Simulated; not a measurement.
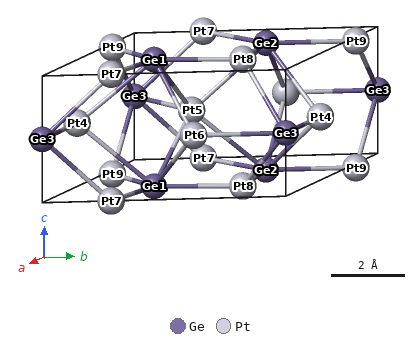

**Figure 1.** The structure (ball-and-stick view of the cell of the calculation, seen slightly off an axis; atoms are numbered from 1 in the order of the input).

**GePt$_{2}$: single-point calculation**

GePt$_{2}$ (P1, 9 atoms in the cell), computed with DFT PBE, scalar-relativistic, plane waves, PAW, no spin polarisation.

The structure derives from a Materials Project entry. Figures and captions count atoms from 1; the log counts them from 0 in places.

Input
```yaml
crystal:
  lattice:
    - [6.7439868524, 0.0, 0.0]
    - [-3.3719934262, 5.840463937, 0.0]
    - [0.0, 0.0, 3.54096268]
  atoms:
    - { symbol: Ge, position: [0.66666667, 0.33333333, 0.0] }
    - { symbol: Ge, position: [0.33333333, 0.66666667, 0.0] }
    - { symbol: Ge, position: [0.0, 0.0, 0.5] }
    - { symbol: Pt, position: [0.6218124, 0.0, 0.5] }
    - { symbol: Pt, position: [0.3781876, 0.3781876, 0.5] }
    - { symbol: Pt, position: [0.0, 0.6218124, 0.5] }
    - { symbol: Pt, position: [0.0, 0.28307249, 0.0] }
    - { symbol: Pt, position: [0.71692751, 0.71692751, 0.0] }
    - { symbol: Pt, position: [0.2745928895, 0.0137098033, -0.0207407001] }
basis:
  ecutwfc: 420
  fft_grid_basis: typed
kpoints:
  mp_grid: { grid: [6, 6, 10] }
hamiltonian:
  xc: pbe
  pseudopotentials: { kind: paw }
scf:
  occupations: { method: gaussian, width: 0.05 }
output:
  forces: true
  stress: true
  eigenvalues: true
  bader: true
  write_density: true
  volumetric_format: npy
```

Hardware: 2 threads of Arm Neoverse N1, 98 GiB of memory available, shared host.

Launched with:
```bash
dft run input.yaml --threads 2 --pin off --max-ram 4096MiB --backend cpu --events-out ev --progress --plain --runs-dir out
```

Output
```
Engine: dft, aarch64-unknown-linux-gnu
Pseudopotentials: kind: paw
Pseudopotential: Ge, paw, valence charge 14, recommended cutoff 420 eV (normal), Ge.paw
Pseudopotential: Pt, paw, valence charge 18, recommended cutoff 420 eV (normal), Pt.paw
Functional definition: PBE
  parameter kappa = 0.804
  parameter beta = 0.06672455060314922
  exchange = pbe_x(kappa = kappa, mu = beta*pi^2/3)
  correlation = pbe_c(beta = beta)
Crystal: 9 atoms, lattice volume = 139.471 Å³
Basis set: ecut = 420 eV, 2723 PW (Γ), exchange–correlation on 96×96×48 points (8 copies of the dense FFT grid, shifted against one another)
Bands: 90, of which v1, the nominal top of the filled ones, is band 75 counted from 1 (74 counted from 0)
Symmetry: 1 space group operations
Space group: P1 (ITA 1), of the structure as read, at distance tolerance 5.2e-5 Å
k-points: 184 of 360 (time reversal used)
Non-local potential: Ge, projectors of the file, l = 0: 2, l = 1: 2, l = 2: 3, l = 3: 1
Non-local potential: Pt, projectors of the file, l = 0: 3, l = 1: 2, l = 2: 2, l = 3: 1
PAW form: soft (Blöchl's): semilocal exchange-correlation on the pseudo side does not see the compensation charge
PAW one-centre angular grid: Ge, 590 points (default); XC on 64 Gauss nodes
PAW one-centre angular grid: Pt, 590 points (default); XC on 64 Gauss nodes
Initial density: superposition of atomic densities (neutral atoms: chi_scale 0, normalization atom), corrected by the library's trained network
Initial wavefunctions: pseudopotential atomic-orbital guess
Functional: x = pbe(κ = 0.804, μ = 0.2195149727645171), c = pbe(β = 0.06672455060314922)
SCF iter   1: F=—  HF=-88025.997222 eV  |F-HF|=—  |Δ(HF+E_count)|=         —  Δρ=5.58e-3  dr2=2.71e-2  ethr=1.77e-3  ⟨swp⟩=5.9  Hψ=55427  notcnv=0  defer=392
preconditioner: auto → Kerker (q_TF=auto, 2.762 Å⁻¹)  [metal: Δε(μ)=0.001 eV  Ē_g=14.928 eV  σ=0.050 eV  W_gap=0.01  n_scr=44 (ndim 8)  ℏωp=31.8 eV  f_vac=0.000  D(μ)=1.82/eV (n_scr^D=6)]
SCF iter   2: F=—  HF=-88025.999251 eV  |F-HF|=—  |Δ(HF+E_count)|=   2.03e-3  Δρ=3.10e-3  dr2=1.03e-2  ethr=1.81e-5  ⟨swp⟩=1.9  Hψ=22808  notcnv=0  defer=533
SCF iter   3: F=—  HF=-88025.997801 eV  |F-HF|=—  |Δ(HF+E_count)|=   1.45e-3  Δρ=4.41e-4  dr2=4.86e-4  ethr=6.88e-6  ⟨swp⟩=2.0  Hψ=21753  notcnv=0  defer=533
SCF iter   4: F=—  HF=-88025.997708 eV  |F-HF|=—  |Δ(HF+E_count)|=   9.29e-5  Δρ=1.81e-4  dr2=7.53e-5  ethr=3.24e-7  ⟨swp⟩=2.0  Hψ=24004  notcnv=0  defer=533
SCF iter   5: F=—  HF=-88025.997678 eV  |F-HF|=—  |Δ(HF+E_count)|=   2.97e-5  Δρ=6.97e-5  dr2=1.49e-5  ethr=5.02e-8  ⟨swp⟩=2.0  Hψ=24340  notcnv=0  defer=533
SCF iter   6: F=—  HF=-88025.997676 eV  |F-HF|=—  |Δ(HF+E_count)|=   2.46e-6  Δρ=2.54e-5  dr2=1.24e-6  ethr=9.96e-9  ⟨swp⟩=2.0  Hψ=23645  notcnv=0  defer=533
SCF iter   7: F=-88025.997676 eV  HF=-88025.997676 eV  |F-HF|=6.18e-8  |Δ(HF+E_count)|=   5.08e-8  Δρ=5.13e-6  dr2=8.49e-8  ethr=6.67e-11  ⟨swp⟩=7.3  Hψ=65346  notcnv=0
SCF 1 converged in 7 iterations: F = -88025.997676 eV  dr2 = 8.49e-8
  greatest PAW one-centre occupation: 1.000 electrons in one spin orbital (limit 2), on the Pt atom at site 7 (counted from 0), in its partial waves of l = 0
SCF converged after 7 iterations
Free energy (F): -88025.997676 eV
Harris-Foulkes:  -88025.997676 eV  (|F-HF|=6.18e-8)
Internal energy: -88025.995622 eV  (E = F + TS)
E sigma→0 (E₀):  -88025.996649 eV
Entropy (-TS):   -0.002054 eV (-0.228 meV/atom)
Fermi energy:    19.799351 eV
--- Per-component energies (eV) ---
  E_band       = -1145.259789
  E_kinetic    = 4176.206592
  E_local      = -15416.293989  (includes V_loc(G=0)·N_el)
  E_nonlocal   = 2463.168642
  E_hartree    = 6165.499584
  E_xc         = -1801.548009
  E_vxc        = -2016.939063  (∫ρ·V_xc dr)
  E_paw        = -62792.274208  (= ΣΔE_a)
  E_vpaw       = -2682.396065  (= ΣTr[D̂ρ^β])
  E_aug_tail   = 0.002185  (compensation charges beyond the density's cutoff)
  E_ewald      = -20820.756419
  E_smearing   = -0.002054  (= −TS)
  E_closure    = 0.000000  (closes the sum)
  Σ components = -88025.997676   (vs F -88025.997676, Δ=0.00e0)
--- Forces (eV/Å), atoms counted from 1 ---
  atom   1  Ge     0.03455390    -0.04056269     0.03576005
  atom   2  Ge    -0.39839071     0.54979575     0.01315985
  atom   3  Ge    -0.42178681    -0.05552943    -0.30948722
  atom   4  Pt    -0.32392904    -0.07082232    -0.10426978
  atom   5  Pt     0.06271719     0.53656175    -0.23663519
  atom   6  Pt     0.16615453     0.04015044    -0.12611406
  atom   7  Pt    -0.08139288    -0.05465995     0.03747647
  atom   8  Pt     0.06212791     0.05375140     0.03231055
  atom   9  Pt     0.89993929    -0.95870384     0.65780068
  max |Σ_I F_I| component: 1.89e-5 eV/Å
--- Stress (GPa, compression-positive) ---
        5.028505       0.331345       0.486929
        0.331346       5.429329      -0.182779
        0.486929      -0.182779       4.630878
  P = ⅓ Tr σ = 5.0296 GPa (50.296 kbar)
--- Band table (eV; the first three rows and the last of 184) ---
  k-point 0: bands = ["-78.7504", "-78.7438", "-78.7392", "-78.2768", "-78.2666", "-78.2663", "-33.1125", "-33.1060", "-33.1009", "-33.0780", "-33.0601", "-33.0380", "-32.9234", "-32.8951", "-32.8828", "-32.6012", "-32.5977", "-32.5947", "-32.5462", "-32.5385", "-32.5269", "-32.4762", "-32.4555", "-32.4494", "-5.1854", "-5.1794", "-5.1757", "-5.1587", "-5.1571", "-5.1460", "-5.1410", "-5.1204", "-5.1152", "-5.1142", "-5.1127", "-5.1058", "-5.1012", "-5.0968", "-5.0934", "7.3279", "9.4693", "9.9576", "13.1256", "13.2013", "13.2459", "13.2546", "14.2060", "14.3643", "14.4312", "14.5043", "14.6366", "15.4829", "15.5351", "15.5397", "15.6942", "16.0029", "16.1029", "16.2261", "16.4111", "16.4528", "16.7902", "16.8241", "17.0289", "17.0703", "17.4558", "17.4961", "17.9199", "17.9949", "18.2867", "18.3302", "18.3631", "18.4220", "18.5098", "18.5445", "18.6515", "18.8780", "20.2556", "21.8374", "24.8394", "24.8855", "24.9043", "25.0463", "25.3574", "25.9552", "26.0917", "26.3465", "27.7225", "28.4667", "28.5059", "29.1722"]
  k-point 1: bands = ["-78.7503", "-78.7437", "-78.7392", "-78.2768", "-78.2666", "-78.2663", "-33.1126", "-33.1053", "-33.1009", "-33.0773", "-33.0606", "-33.0377", "-32.9248", "-32.8972", "-32.8859", "-32.6003", "-32.5970", "-32.5953", "-32.5460", "-32.5387", "-32.5293", "-32.4761", "-32.4554", "-32.4493", "-5.1833", "-5.1797", "-5.1762", "-5.1585", "-5.1570", "-5.1441", "-5.1392", "-5.1209", "-5.1155", "-5.1149", "-5.1135", "-5.1056", "-5.1010", "-5.0968", "-5.0934", "7.4511", "9.5263", "9.9885", "13.2209", "13.2723", "13.3362", "13.3574", "14.1469", "14.3401", "14.4091", "14.4894", "14.6418", "15.3086", "15.3415", "15.5257", "15.6154", "15.9161", "15.9947", "16.1054", "16.4136", "16.4775", "17.0031", "17.0329", "17.2126", "17.2249", "17.2581", "17.3617", "17.9243", "17.9950", "18.2240", "18.2646", "18.4712", "18.4896", "18.5693", "18.6890", "18.8427", "19.1355", "19.6346", "21.7605", "23.9947", "24.6677", "24.8519", "24.8972", "26.1570", "26.2169", "26.2712", "27.3793", "27.4280", "27.6626", "28.1391", "28.1460"]
  k-point 2: bands = ["-78.7503", "-78.7437", "-78.7391", "-78.2767", "-78.2666", "-78.2663", "-33.1130", "-33.1036", "-33.1006", "-33.0754", "-33.0616", "-33.0366", "-32.9288", "-32.9025", "-32.8935", "-32.5992", "-32.5966", "-32.5946", "-32.5460", "-32.5397", "-32.5347", "-32.4760", "-32.4553", "-32.4487", "-5.1815", "-5.1779", "-5.1764", "-5.1582", "-5.1568", "-5.1394", "-5.1345", "-5.1223", "-5.1169", "-5.1162", "-5.1152", "-5.1052", "-5.1006", "-5.0968", "-5.0934", "7.8097", "9.6778", "10.0719", "13.4153", "13.4462", "13.5541", "13.6130", "13.9838", "14.2376", "14.3048", "14.3612", "14.6614", "15.1957", "15.2656", "15.3285", "15.3713", "15.8019", "15.9502", "16.0002", "16.2585", "16.3257", "16.7934", "17.1708", "17.4435", "17.4838", "17.5722", "17.6622", "17.9508", "17.9752", "18.0941", "18.1391", "18.5660", "18.6461", "18.6788", "18.7806", "18.8128", "19.4799", "19.6234", "21.5408", "22.8374", "24.4813", "24.5904", "24.6644", "25.4003", "25.4942", "26.5046", "26.5182", "26.9619", "27.0587", "27.9126", "29.4469"]
  k-point 183: bands = ["-78.7501", "-78.7435", "-78.7390", "-78.2766", "-78.2665", "-78.2662", "-33.1120", "-33.1075", "-33.0958", "-33.0687", "-33.0619", "-33.0355", "-32.9439", "-32.9171", "-32.9063", "-32.6041", "-32.5963", "-32.5859", "-32.5526", "-32.5448", "-32.5402", "-32.4750", "-32.4550", "-32.4476", "-5.1843", "-5.1809", "-5.1622", "-5.1569", "-5.1554", "-5.1261", "-5.1250", "-5.1237", "-5.1220", "-5.1195", "-5.1178", "-5.1045", "-5.0994", "-5.0959", "-5.0942", "9.5684", "9.9375", "10.0478", "12.2562", "12.9933", "13.0877", "14.2073", "14.2938", "14.5106", "14.7005", "14.9082", "14.9449", "15.0151", "15.1857", "15.6180", "15.6300", "15.7339", "15.7815", "16.1087", "16.1891", "16.3019", "16.6199", "16.6452", "17.2004", "17.5296", "17.7238", "17.7897", "17.8258", "17.8971", "18.0180", "18.3779", "18.5165", "18.5395", "18.6429", "18.7874", "18.8171", "20.8840", "21.2926", "21.9760", "22.2804", "22.4278", "23.1458", "23.4617", "23.9784", "24.7019", "24.9705", "25.0985", "25.4550", "26.4661", "26.7884", "27.8206"]
--- Bader charges: 9 sites ---
  site symbol  charge [e]  shift [e]
     0     Ge      0.7624     0.0005
     1     Ge      0.7233     0.0010
     2     Ge      0.7415     0.0035
     3     Pt     -0.3306     0.0008
     4     Pt     -0.3093     0.0008
     5     Pt     -0.3207     0.0008
     6     Pt     -0.4169     0.0008
     7     Pt     -0.4242     0.0008
     8     Pt     -0.4255     0.0011
  estimated error of the sums over rays = 6.9e-4 e
```

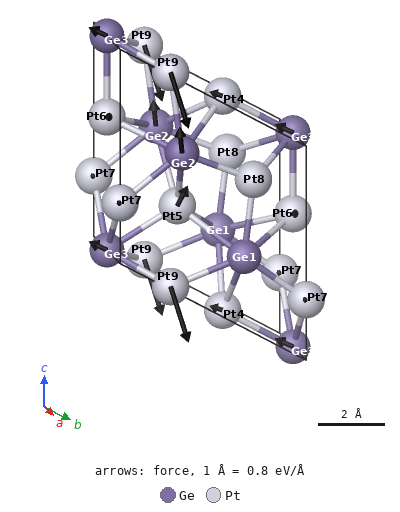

**Figure 2.** Forces on the atoms as black arrows (ball-and-stick view of the cell of the calculation, set on other vectors, seen slightly off an axis; atoms are numbered from 1 in the order of the input); the smallest are left out. The largest act on Pt9 (1.47 eV/Å); Ge2 (0.68 eV/Å); Pt5 (0.59 eV/Å); Ge3 (0.53 eV/Å). The geometry is not a stationary point of this energy.

Results in brief

| quantity | value |
| --- | --- |
| outcome | converged |
| space group (tolerance 0.01 Å) | P1 (1) |
| electrons treated | 150 |
| free energy | −88025.9977 eV |
| Fermi energy | 19.799 eV |
| gap on the k-point mesh | none (metallic) |
| pressure | 5.03 GPa |
| largest force (length of the vector) | 1.470 eV/Å |
| wall time | 4.4 min (CPU time 8.8 min) |
| peak memory | 1.6 GiB |

Notes

Spin–orbit coupling is left out, which matters for Pt. The cell is under a pressure of 5.0 GPa at this level, so it is not at its equilibrium volume.
